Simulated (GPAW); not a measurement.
# Quasiparticle gap of SnSe (Pnma) in GPAW, part 2 of 2

How does a plane-wave GW calculation on SnSe (Pnma) run from the first input to the gap?

GPAW 26.7.0; PBE and many-body steps on it, plane waves. Known limits of the many-body steps: not at the basis limit; no spin-orbit coupling; coarse k mesh.

So far. Step 3 (Bands along the symmetry lines): The gap is 0.586 eV, +0.053 eV from the run before at this level. Step 4 (Empty states on the mesh, 2×4×4 mesh, 728 bands): On this mesh the gap is 1.068 eV. The earlier step found 0.533 eV, so this mesh misses an edge.

The database entry behind the starting cell differs from later determinations by our own check (an axis about 0.9 % long against later determinations), so it need not match the best structure at ambient conditions.

### 5. Screening and self-energy, 2×4×4 mesh, 333 bands, screening to 78 eV

Now the one-shot GW correction: screening in the RPA, then the self-energy of the levels asked for.

This step: G0W0 on PBE, plane waves, PAW.

The input, run.py:

```python
import json
import numpy as np
from gpaw.mpi import world
from gpaw.response.g0w0 import G0W0

gw = G0W0('full.gpw',
    filename='gw',
    kpts=[0, 4, 12],
    bands=(38, 42),
    ecut=78,
    nbands=333,
    integrate_gamma='WS',
    ppa=True)
gw.calculate()
res = {mode: {k: v for k, v in r.items() if k != 'sigma_eskwn'}
       for mode, r in gw.all_results.items()}

if world.rank == 0:
    with open('result.json', 'w') as f:
        json.dump(res, f, default=lambda x: x.tolist())
```

Launch:

```
> mpirun -n 8 gpaw python run.py
```

Numbers of over 12 decimals in the logs are rounded to 6 here.

The log of the run:

```text
Using integrator: PointIntegrator
FrequencyGridDescriptor(from 0.000+0.000j to 0.000+27.211j eV, 2 points)
Nonperiodic BCs:  [False False False]
Using integrator: PointIntegrator
FrequencyGridDescriptor(from 0.000+0.000j to 0.000+27.211j eV, 2 points)
Nonperiodic BCs:  [False False False]
  ___  _ _ _
 |   || | | |
 | | || | | |
 |__ ||_____|
 |___|

BZ k-points: Symmetries present (total): 2

  [... matrices ...]
32 k-points: 2 x 4 x 4 Monkhorst-Pack grid + [1/4,1/8,1/8]
20 k-points in the irreducible part of the Brillouin zone
       k-points in crystal coordinates                weights
   0:     0.00000000    0.00000000    0.00000000          1/32
   1:     0.00000000    0.00000000    0.25000000          2/32
   2:     0.00000000    0.00000000    0.50000000          1/32
   3:     0.00000000    0.25000000   -0.25000000          2/32
   4:     0.00000000    0.25000000    0.00000000          2/32
   5:     0.00000000    0.25000000    0.25000000          2/32
   6:     0.00000000    0.25000000    0.50000000          2/32
   7:     0.00000000    0.50000000    0.00000000          1/32
   8:     0.00000000    0.50000000    0.25000000          2/32
   9:     0.00000000    0.50000000    0.50000000          1/32
          ...
  19:     0.50000000    0.50000000    0.50000000          1/32

Distributing spins, k-points and bands (1 x 3 x 4) over 8 processes
Number of blocks: 1

Quasi particle states:
k-points (IBZ indices): [0, 4, 12]
Band range: (38, 42)
  [... matrices ...]
Computational parameters:
Plane wave cut-off: 78 eV
Number of bands: 333
Coulomb cutoff: None
Broadening: 0.1 eV

fxc modes: GW
Kernel: RPA
Using Godby-Needs plasmon-pole approximation:
  Fitting energy: i*E0, E0 = 1.000 Hartree
Summing all q:

Calculating screened Coulomb potential
No Coulomb truncation
FrequencyGridDescriptor(from 0.000+0.000j to 0.000+27.211j eV, 2 points)
Removing empty qpoint cache files...

Calculating chi0 body with:
    Ground state adapter containing:
    Number of spins: 1
    Number of kpoints: 32
    Number of irreducible kpoints: 20
    Number of completely occupied states: 40
    Number of partially occupied states: 40
    Occupied states memory: 17.2265625 M / cpu

    Linear response parametrization:
    q_c: [0.0, 0.0, 0.0]
    Number of frequency points: 2
    Planewave cutoff: 78.0
    Number of bands: 333
    Number of planewaves: 329
    Broadening (eta): 1e-06
    comm.size: 8
    kncomm.size: 8
    blockcomm.size: 1

    Memory estimate of potentially large arrays:
        chi0_wGG: 3.303253 M / cpu
Integrating chi0 body.

Symmetries of q_c:
    Direct symmetries (Uq -> q): 2
    Indirect symmetries (TUq -> q): 0
In total 2 allowed symmetries.

  [... matrices ...]
20 groups of equivalent kpoints. 37.5% reduction.

Integral kind: response function
Integrating chi0 head and wings.

Symmetries of q_c:
    Direct symmetries (Uq -> q): 2
    Indirect symmetries (TUq -> q): 0
In total 2 allowed symmetries.

  [... matrices ...]
20 groups of equivalent kpoints. 37.5% reduction.

Integral kind: response function wings

Calculating chi0 body with:
    Ground state adapter containing:
    Number of spins: 1
    Number of kpoints: 32
    Number of irreducible kpoints: 20
    Number of completely occupied states: 40
    Number of partially occupied states: 40
    Occupied states memory: 17.2265625 M / cpu

    Linear response parametrization:
[... the further q-points ...]

Results:
f:      Occupation numbers
eps:     KS-eigenvalues [eV]
vxc:     KS vxc [eV]
exx:     Exact exchange [eV]
sigma:   Self-energies [eV]
dsigma:  Self-energy derivatives
Z:       Renormalization factors
qp:      QP-energies [eV]

k-point 0 (0): (0.000, 0.000, 0.000)                GW
band       f     eps     vxc     exx   sigma  dsigma       Z      qp
                                                                   GW
  38   1.000   5.186 -14.422 -16.256   1.576  -0.290   0.775   4.986
  39   1.000   5.403 -14.702 -16.384   1.474  -0.287   0.777   5.241
  40   0.000   6.747 -11.714  -8.401  -3.185  -0.256   0.796   6.848
  41   0.000   8.911 -12.603  -8.389  -3.907  -0.270   0.787   9.154

k-point 1 (4): (0.000, 0.250, 0.000)                GW
band       f     eps     vxc     exx   sigma  dsigma       Z      qp
                                                                   GW
  38   1.000   5.178 -14.655 -16.501   1.598  -0.290   0.775   4.986
  39   1.000   5.662 -15.002 -15.761   0.712  -0.275   0.785   5.625
  40   0.000   6.962 -11.974  -8.861  -3.005  -0.259   0.794   7.048
  41   0.000   7.166 -11.971  -8.417  -3.360  -0.256   0.796   7.320

k-point 2 (12): (0.500, 0.000, 0.500)                GW
band       f     eps     vxc     exx   sigma  dsigma       Z      qp
                                                                   GW
  38   1.000   5.678 -14.753 -15.330   0.548  -0.272   0.786   5.656
  39   1.000   5.678 -14.753 -15.330   0.548  -0.272   0.786   5.656
  40   0.000   7.209 -12.427  -9.395  -2.884  -0.261   0.793   7.327
  41   0.000   7.209 -12.427  -9.395  -2.883  -0.261   0.793   7.327
```

It took 12 min on 8 MPI ranks of Arm Neoverse V1, shared host; peak memory 4.5 GiB.

This step gave:

* G0W0 gap on the points computed: 1.192 eV
* least direct G0W0 gap on the computed points: 1.423 eV
* Z at the valence top: 0.7861
* Z at the conduction bottom: 0.7964
* starting gap on the mesh: 1.068 eV
* k of the valence top: 0.5, 0, 0.5
* k of the conduction bottom: 0, 0, 0

The gap on the mesh goes from 1.07 eV to 1.19 eV, a correction of +0.12 eV. The start differs from the 0.53 eV found before because the two sample other k points.

Limits: finite bands, cutoff and mesh; no spin-orbit coupling; coarse k mesh. v1 is the top filled band, c1 the lowest empty one. Levels before and after the correction, in eV, zero at the valence-band top of each column:

```csv
,conduction bottom,valence top
Kohn-Sham,1.07,0.00
G0W0,1.19,0.00
```

```csv
,level,energy (eV)
Kohn-Sham,Γ v2,-0.492
Kohn-Sham,Γ v1,-0.276
Kohn-Sham,Γ c1,1.068
Kohn-Sham,Γ c2,3.233
Kohn-Sham,(0.5 0 0.5) v2-v1,0.000
Kohn-Sham,(0.5 0 0.5) c1-c2,1.531
G0W0,Γ v2,-0.670
G0W0,Γ v1,-0.415
G0W0,Γ c1,1.192
G0W0,Γ c2,3.498
G0W0,(0.5 0 0.5) v2-v1,0.000
G0W0,(0.5 0 0.5) c1-c2,1.672
```

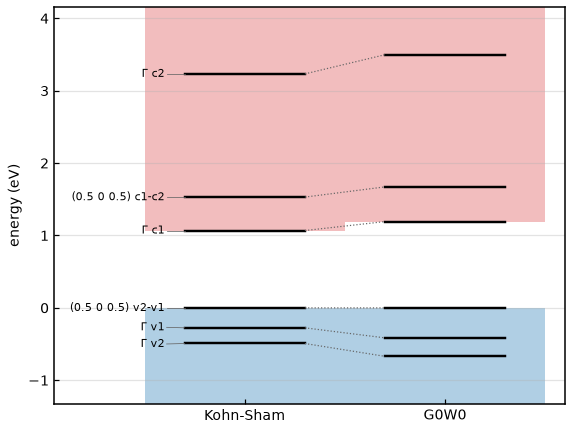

Levels before and after the correction. Shaded: valence and conduction bands.

### 6. Where the time went

Times are wall times on 8 MPI ranks of Arm Neoverse V1, shared host, good to a factor of about two.

```csv
step,time,share,memory (GiB)
ground state,58 s,5 %,1.8
bands along the symmetry lines,1.7 min,8 %,2.2
empty states on the mesh,6.2 min,30 %,17
screening and self-energy,12 min,57 %,4.5
```

### 7. Summary of results

```json
{
  "PBE gap": "0.53 eV, indirect",
  "G0W0 gap on the mesh": "1.19 eV",
  "G0W0 gap over the zone (rigid shift)": "0.66 eV",
  "GW settings": "2×4×4 mesh, 333 bands, screening to 78 eV, Godby-Needs plasmon pole",
  "known limits": "not at the basis limit; no spin-orbit coupling; coarse k mesh"
}
```

**Reading.** G0W0 moves the gap on the mesh from 1.07 eV to 1.19 eV (+0.12 eV), with Z of 0.79 and 0.80 at the edges. The mesh misses the band edges by 0.54 eV in all; a rigid shift gives 0.66 eV for the zone. Only 3 of the mesh's irreducible points were corrected, so a valley elsewhere could overtake. The dearest step here is «screening and self-energy». Bands and cutoff are finite, so the gap is not at the basis limit. The miss can reach some tenths of an eV and take either sign; the mesh is an error of its own. These stock PAW sets were not made for GW; the filled d or f shell of Se lies in the frozen core, which bears on start and correction. In the G0W0 run levels were corrected at 3 k points alone, so a gap called «on the mesh» is the least over those, and an edge elsewhere would be missed. A denser mesh or path gives a starting gap of 0.53 eV: the GW mesh misses a band edge, so its gaps are not the fundamental one. The 2×4×4 mesh is coarse for this cell, which bears on the long-range parts of exchange and screening. The many-body steps are scalar-relativistic: spin-orbit coupling is not in them.

[Paths, hosts, dates, memory and timing lines, banners, echoed tables and standing remarks are left out of the program output.]

[Logs are printed without paths, hosts, clocks, repeated set-up lines and the standing remarks that a program may print on its own settings, such as how far it seeks lower states.]

[Runs of the session that timed out or met a known fault of the program may be left out.]

[Hosts, paths, dates, database ids (printed as entryN), source tags and the programs' standing remarks are cut or masked in the printed files.]
